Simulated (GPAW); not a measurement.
# MoTe₂: electron bands

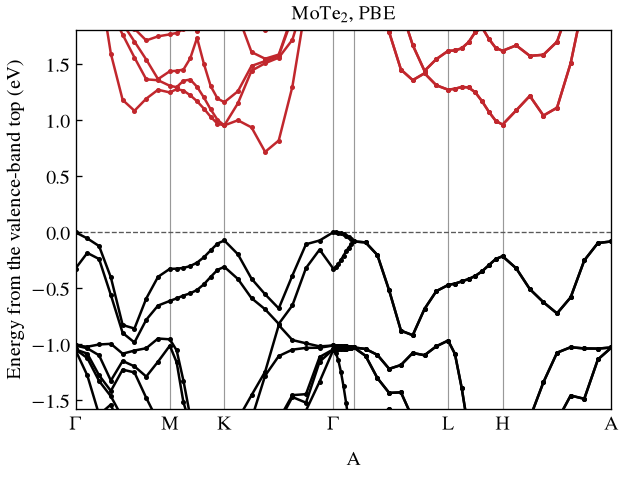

MoTe₂ (space group P6₃/mmc, No. 194), with a = 3.518 Å and c = 13.974 Å. These bands were taken from a PBE calculation by GPAW (a plane-wave cutoff of 450 eV). Dots are the computed points. Zero is the top of the valence band.

Along this path the valence-band top lies at Γ and the conduction-band bottom between K and Γ (about 38 % of the way from K). The gap between them is 0.72 eV and indirect; the smallest vertical gap is 1.03 eV, at K. Spin–orbit coupling is left out; with Te in the crystal it would split and shift some of these bands, gaps included.

| point | highest filled (eV) | lowest empty (eV) | difference (eV) |
| --- | --- | --- | --- |
| Γ | 0.00 | 2.90 | 2.90 |
| M | −0.33 | 1.25 | 1.57 |
| K | −0.07 | 0.95 | 1.03 |
| A | −0.08 | 2.93 | 3.02 |
| L | −0.47 | 1.27 | 1.74 |
| H | −0.21 | 0.96 | 1.17 |

Some of these levels lie outside the frame of the plot.

Wall times in the study that this comes from, which may hold more runs than are used here (GPAW, PBE, Te2Mo, 6 atoms, cutoff 450 eV), all on 8 MPI ranks of Arm Neoverse V1, shared host:

| run | k-mesh | wall time |
| --- | --- | --- |
| SCF | 6×6×2 | 10 s |
| bands | – | 25 s |

Each time is that of one step. Some steps read the files of earlier runs, which need not all be listed here.
